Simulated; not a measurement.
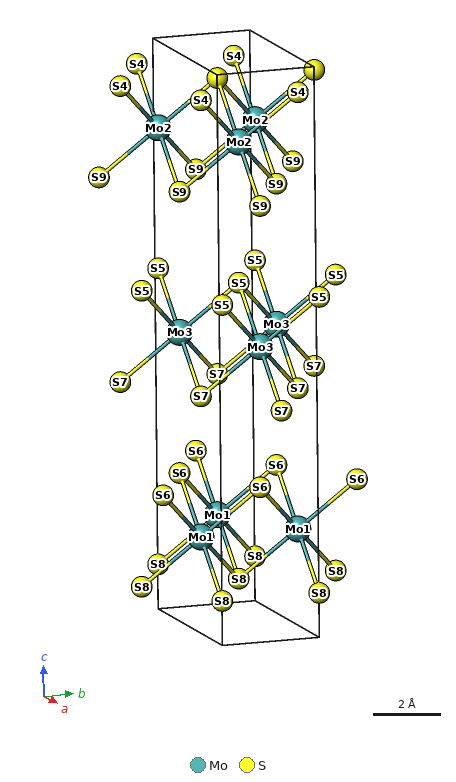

Figure 1. The input geometry (ball-and-stick view of the cell 2 times as large as that of the calculation, set on its symmetry axes, seen slightly off an axis; bonded neighbours outside the cell are drawn too; atoms are numbered from 1 in the order of the input).

**Run report: MoS$_{2}$, single-point calculation**

- system: MoS$_{2}$ (9 atoms in the cell)
- method: DFT PBE+D3(BJ), scalar-relativistic, plane waves, PAW, PAW set soft_1, no spin polarisation

The structure derives from an entry of the Crystallography Open Database. Figures and captions count atoms from 1; the log counts them from 0 in places.

Input:
```yaml
crystal:
  lattice:
    - [-3.1342314962, 0.0, 0.0]
    - [-1.5671157481, -2.7143240971, 0.0]
    - [-4.3095683073, -2.4881304223, 17.5649660053]
  atoms:
    - { symbol: Mo, position: [0.5112639894, 0.5112639894, 0.1695301934] }
    - { symbol: Mo, position: [0.2230487685, -0.7769512315, 0.8475831616] }
    - { symbol: Mo, position: [-0.132843621, -0.132843621, 0.5085566775] }
    - { symbol: S, position: [-0.1939174484, -0.1939174484, 0.9388190346] }
    - { symbol: S, position: [0.4501901621, -0.5498098379, 0.5997925505] }
    - { symbol: S, position: [0.0942977725, 0.0942977725, 0.2607660663] }
    - { symbol: S, position: [0.2841225958, 0.2841225958, 0.4173208045] }
    - { symbol: S, position: [0.9282302063, -0.0717697937, 0.0782943204] }
    - { symbol: S, position: [-0.3599850146, -0.3599850146, 0.7563472887] }
basis:
  ecutwfc: 420
kpoints:
  mp_grid: { grid: [14, 14, 3] }
hamiltonian:
  xc: pbe
  pseudopotentials: { kind: paw, paw: { folder: soft_1 } }
  dispersion: d3bj
scf:
  occupations: { method: gaussian, width: 0.15 }
output:
  forces: true
  stress: true
  eigenvalues: true
  write_density: true
  write_potential: true
  elf: true
  volumetric_format: npy
```

Hardware: 4 threads of Intel Xeon (Granite Rapids), 32 GiB of memory available, shared host.

Run as:
```bash
dft run input.yaml --threads 4 --pin off --max-ram 8192MiB --backend cpu --events-out ev --progress --plain --runs-dir out
```

What the program printed:
```
Engine: dft, x86_64-unknown-linux-gnu
Pseudopotentials: kind: paw
Pseudopotential: Mo, paw, valence charge 14, recommended cutoff 420 eV (normal), [file]
Pseudopotential: S, paw, valence charge 6, recommended cutoff 420 eV (normal), [file]
Functional definition: PBE
  parameter kappa = 0.804
  parameter beta = 0.06672455060314922
  exchange = pbe_x(kappa = kappa, mu = beta*pi^2/3)
  correlation = pbe_c(beta = beta)
Crystal: 9 atoms, lattice volume = 149.431 Å³
Basis set: ecut = 420 eV, 2899 PW (Γ), exchange–correlation on 48×48×250 points (8 copies of the dense FFT grid, shifted against one another)
Bands: 48, of which v1, the nominal top of the filled ones, is band 39 counted from 1 (38 counted from 0)
Symmetry: 4 space group operations
Space group: C2/m (ITA 12), of the structure as read, at distance tolerance 5.3e-5 Å
k-points: 162 of 588
Non-local potential: Mo, projectors of the file, l = 0: 3, l = 1: 2, l = 2: 2, l = 3: 1
Non-local potential: S, projectors of the file, l = 0: 2, l = 1: 2, l = 2: 1
PAW form: soft (Blöchl's): semilocal exchange-correlation on the pseudo side does not see the compensation charge
PAW one-centre angular grid: Mo, 590 points (default); XC on 64 Gauss nodes
PAW one-centre angular grid: S, 110 points (default); XC on 64 Gauss nodes
Initial density: superposition of atomic densities (chi_scale 0.1, normalization cell, long waves kept (reshape's long-wave potential 0.06 eV rms))
Initial wavefunctions: pseudopotential atomic-orbital guess
Functional: x = pbe(κ = 0.804, μ = 0.2195149727645171), c = pbe(β = 0.06672455060314922)
SCF iter   1: F=—  HF=-20291.949379 eV  |F-HF|=—  |Δ(HF+E_count)|=         —  Δρ=6.04e-2  dr2=6.95e0  ethr=3.10e-3  ⟨swp⟩=7.7  Hψ=35465  notcnv=0
preconditioner: auto → Kerker (q_TF=auto, 2.448 Å⁻¹)  [metal: Δε(μ)=0.006 eV  Ē_g=7.891 eV  σ=0.150 eV  W_gap=0.02  n_scr=42 (ndim 8)  ℏωp=22.3 eV  f_vac=0.000  D(μ)=2.96/eV (n_scr^D=10)]
SCF iter   2: F=—  HF=-20290.510627 eV  |F-HF|=—  |Δ(HF+E_count)|=    1.44e0  Δρ=3.38e-2  dr2=2.37e0  ethr=3.10e-3  ⟨swp⟩=2.6  Hψ=14271  notcnv=0  defer=324
SCF iter   3: F=—  HF=-20289.837631 eV  |F-HF|=—  |Δ(HF+E_count)|=   6.73e-1  Δρ=7.04e-3  dr2=2.63e-1  ethr=3.03e-3  ⟨swp⟩=2.3  Hψ=12572  notcnv=0  defer=324
SCF iter   4: F=—  HF=-20289.805608 eV  |F-HF|=—  |Δ(HF+E_count)|=   3.20e-2  Δρ=2.85e-3  dr2=2.18e-2  ethr=3.37e-4  ⟨swp⟩=2.2  Hψ=10639  notcnv=0  defer=320
SCF iter   5: F=—  HF=-20289.804698 eV  |F-HF|=—  |Δ(HF+E_count)|=   9.11e-4  Δρ=1.59e-3  dr2=7.18e-3  ethr=2.79e-5  ⟨swp⟩=2.5  Hψ=16091  notcnv=0  defer=320
SCF iter   6: F=—  HF=-20289.804253 eV  |F-HF|=—  |Δ(HF+E_count)|=   4.45e-4  Δρ=1.85e-4  dr2=4.23e-4  ethr=9.20e-6  ⟨swp⟩=2.1  Hψ=10888  notcnv=0  defer=320
SCF iter   7: F=—  HF=-20289.804317 eV  |F-HF|=—  |Δ(HF+E_count)|=   6.43e-5  Δρ=6.49e-5  dr2=1.07e-4  ethr=5.43e-7  ⟨swp⟩=2.0  Hψ=10709  notcnv=0  defer=320
SCF iter   8: F=—  HF=-20289.804310 eV  |F-HF|=—  |Δ(HF+E_count)|=   7.33e-6  Δρ=2.39e-5  dr2=1.06e-5  ethr=1.38e-7  ⟨swp⟩=2.0  Hψ=9022  notcnv=0  defer=320
SCF iter   9: F=—  HF=-20289.804176 eV  |F-HF|=—  |Δ(HF+E_count)|=   1.34e-4  Δρ=1.13e-5  dr2=4.28e-7  ethr=1.36e-8  ⟨swp⟩=1.8  Hψ=9979  notcnv=0  defer=320
SCF iter  10: F=-20289.804176 eV  HF=-20289.804176 eV  |F-HF|=3.63e-8  |Δ(HF+E_count)|=   2.01e-7  Δρ=2.70e-6  dr2=4.27e-8  ethr=1.28e-10  ⟨swp⟩=18.4  Hψ=66446  notcnv=0
SCF 1 converged in 10 iterations: F = -20289.804176 eV  dr2 = 4.27e-8
  greatest PAW one-centre occupation: 0.999 electrons in one spin orbital (limit 2), on the Mo atom at site 2 (counted from 0), in its partial waves of l = 0
```

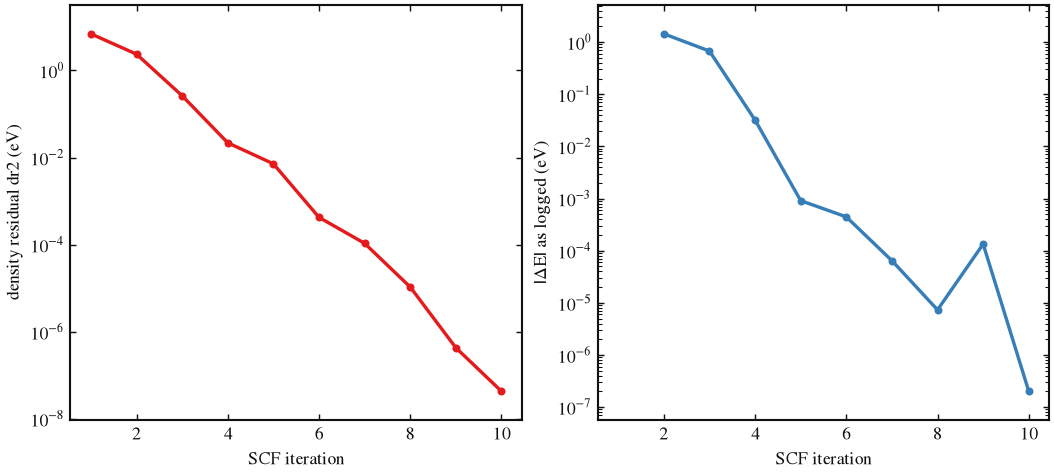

Figure 2. Convergence of the self-consistent field: density residual dr2 and size of the energy change against the SCF iteration. The residual falls at every step.

```
SCF converged after 10 iterations
Free energy (F): -20289.804176 eV
Harris-Foulkes:  -20289.804176 eV  (|F-HF|=3.63e-8)
Internal energy: -20289.775567 eV  (E = F + TS)
E sigma→0 (E₀):  -20289.789872 eV
Entropy (-TS):   -0.028609 eV (-3.179 meV/atom)
Fermi energy:    12.278219 eV
--- Per-component energies (eV) ---
  E_band       = -372.591330
  E_kinetic    = 1905.397176
  E_local      = -5147.873869  (includes V_loc(G=0)·N_el)
  E_nonlocal   = 652.226260
  E_hartree    = 1955.958139
  E_xc         = -1063.878167
  E_vxc        = -1158.159015  (∫ρ·V_xc dr)
  E_paw        = -13286.243008  (= ΣΔE_a)
  E_vpaw       = -536.103169  (= ΣTr[D̂ρ^β])
  E_aug_tail   = 0.000135  (compensation charges beyond the density's cutoff)
  E_ewald      = -5301.236462
  E_disp       = -4.125771  (pairwise vdW)
  E_smearing   = -0.028609  (= −TS)
  E_closure    = 0.000000  (closes the sum)
  Σ components = -20289.804176   (vs F -20289.804176, Δ=0.00e0)
--- Forces (eV/Å), atoms counted from 1 ---
  atom   1  Mo    -0.15061298    -0.08695644     0.09387527
  atom   2  Mo     0.15061298     0.08695644    -0.09387527
  atom   3  Mo     0.00000000     0.00000000     0.00000000
  atom   4  S      0.13050894     0.07534937    -0.39650821
  atom   5  S      0.00130844     0.00075543    -0.02025233
  atom   6  S      0.02823411     0.01630097    -0.04058073
  atom   7  S     -0.00130844    -0.00075543     0.02025233
  atom   8  S     -0.13050894    -0.07534937     0.39650821
  atom   9  S     -0.02823411    -0.01630097     0.04058073
  max |Σ_I F_I| component: 2.78e-17 eV/Å
--- Stress (GPa, compression-positive) ---
        0.196744      -0.079923      -0.980184
       -0.079923       0.289032      -0.565910
       -0.980184      -0.565910       1.382297
  P = ⅓ Tr σ = 0.6227 GPa (6.227 kbar)
--- Band table (eV; the first three rows and the last of 162) ---
  k-point 0: bands = ["-49.4124", "-49.3833", "-49.3833", "-23.5034", "-23.4814", "-23.4812", "-23.3435", "-23.3432", "-23.3128", "-23.3127", "-23.3125", "-23.3125", "-3.1021", "-2.7423", "-2.6093", "-1.8070", "-1.6584", "-1.1456", "4.9308", "5.8780", "6.0945", "8.5158", "8.5834", "8.5889", "8.6053", "8.6097", "8.6155", "8.6253", "8.7527", "10.7094", "11.0751", "11.4786", "11.4786", "11.4938", "11.4942", "11.5036", "11.5136", "12.0250", "12.0962", "12.1579", "12.1707", "12.2175", "12.2720", "12.3001", "12.4880", "15.3315", "15.4710", "15.4900"]
  k-point 1: bands = ["-49.4124", "-49.3833", "-49.3833", "-23.5034", "-23.4814", "-23.4812", "-23.3435", "-23.3432", "-23.3128", "-23.3127", "-23.3125", "-23.3125", "-3.0851", "-2.8414", "-2.4630", "-2.0073", "-1.4573", "-1.2112", "5.0430", "5.4749", "6.5124", "8.0035", "8.5767", "8.5845", "8.5921", "8.6016", "8.6124", "8.6298", "9.4209", "10.1919", "11.4484", "11.4788", "11.4797", "11.4907", "11.4974", "11.5098", "11.5164", "11.8886", "12.0583", "12.1548", "12.2178", "12.2245", "12.2752", "12.3027", "12.4882", "15.3503", "15.4322", "15.5365"]
  k-point 2: bands = ["-49.4101", "-49.3810", "-49.3810", "-23.4991", "-23.4771", "-23.4769", "-23.3651", "-23.3482", "-23.3343", "-23.3343", "-23.3176", "-23.3176", "-3.0189", "-2.6713", "-2.5178", "-1.7820", "-1.6016", "-1.1270", "5.0427", "5.9103", "6.2189", "7.9622", "8.1546", "8.3770", "8.6175", "8.6497", "8.6700", "9.0869", "9.2285", "10.6495", "10.9194", "11.0102", "11.0521", "11.1225", "11.1666", "11.1917", "11.2278", "11.7718", "11.8494", "12.3938", "12.4162", "12.5143", "12.6066", "12.6261", "12.8515", "15.1525", "15.2460", "15.3367"]
  k-point 161: bands = ["-49.3668", "-49.3377", "-49.3377", "-23.7690", "-23.7390", "-23.7389", "-23.4423", "-23.4161", "-23.4114", "-23.4114", "-23.3938", "-23.3938", "-1.1387", "-1.0973", "-1.0023", "-0.3950", "-0.2767", "-0.2073", "5.0326", "5.1249", "5.2503", "6.4308", "6.5856", "6.7388", "7.0548", "7.7177", "7.7827", "8.2346", "8.3362", "8.4043", "8.8786", "9.4887", "9.5759", "9.9224", "10.1555", "10.5610", "10.6376", "10.7504", "11.0322", "13.6438", "13.6722", "13.6730", "14.1647", "14.2905", "14.4264", "15.2907", "15.7627", "16.0438"]
```

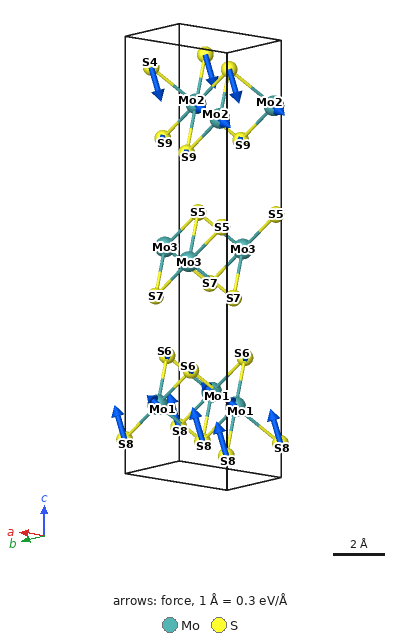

Figure 3. Forces on the atoms as blue arrows (ball-and-stick view of the cell 2 times as large as that of the calculation, set on its symmetry axes, seen at an oblique angle; atoms are numbered from 1 in the order of the input); the smallest are left out. The largest act on S4, S8 (0.42 eV/Å); Mo1, Mo2 (0.20 eV/Å). The geometry is not a stationary point of this energy.

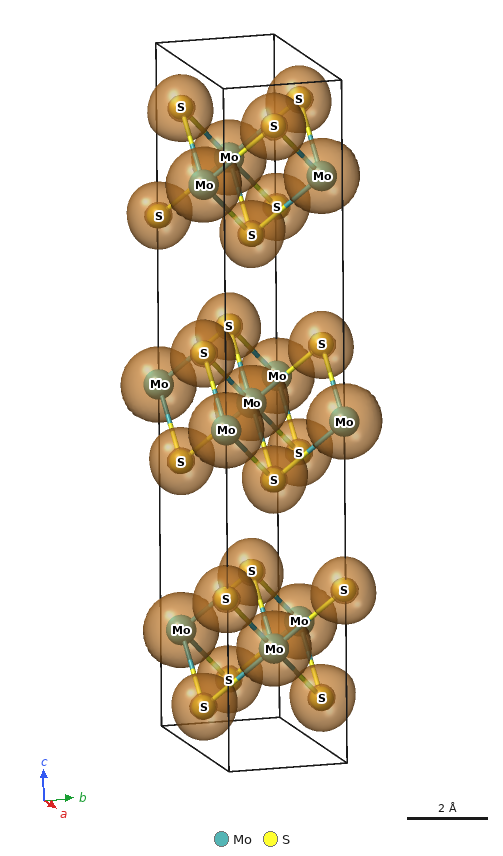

Figure 4. Isosurface of the valence pseudo-density at 0.8 e/Å³ (orange), seen slightly off an axis. Sticks mark near contacts. The outline is the cell set on symmetry axes. At this value the density breaks into separate islands; it holds about 55 % of the electrons treated as valence (semicore included). It is pinched off along the Mo–S (2.42 Å) contacts. On the grid the lowest density along these lines, outside the cores, is 0.56 e/Å³ (Mo–S, 2.42 Å). In a PAW calculation such maps are meaningful between the atoms, not at the nuclei.

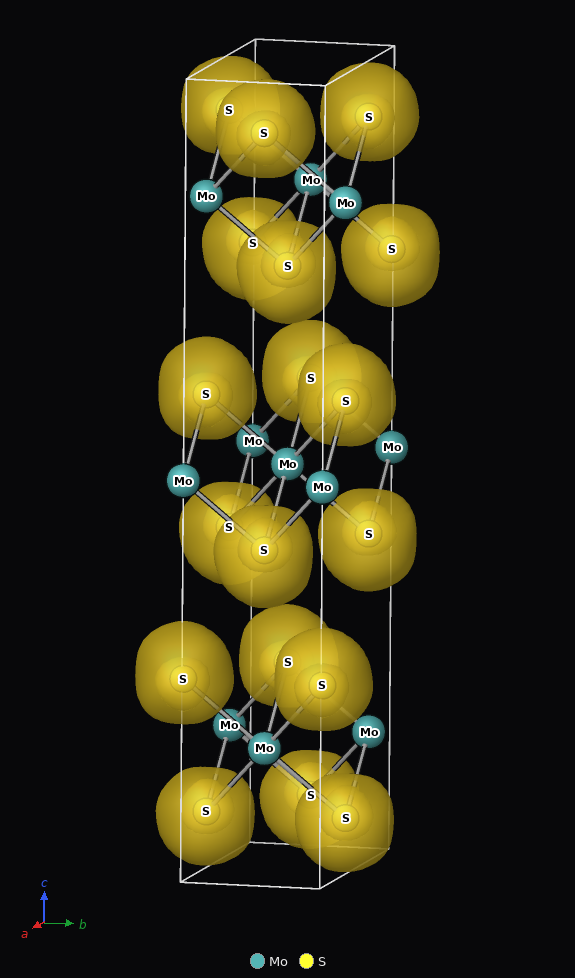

Figure 5. Isosurface of the electron localisation function at 0.7 (yellow), seen slightly off an axis. Core shells and regions of very low density are left out. Sticks mark near contacts. The outline is the cell set on symmetry axes. Values along the shortest contacts: Mo–S (2.42 Å): the ELF is about 0.35 at the midpoint.

Key numbers:

- outcome: converged
- space group (tolerance 0.01 Å): C2/m (12)
- electrons treated: 78
- free energy: −20289.8042 eV
- Fermi energy: 12.278 eV
- gap on the k-point mesh: none (metallic)
- pressure: 0.62 GPa
- largest force (length of the vector): 0.424 eV/Å
- wall time: 12 s (CPU time 47 s)
- peak memory: 1.1 GiB
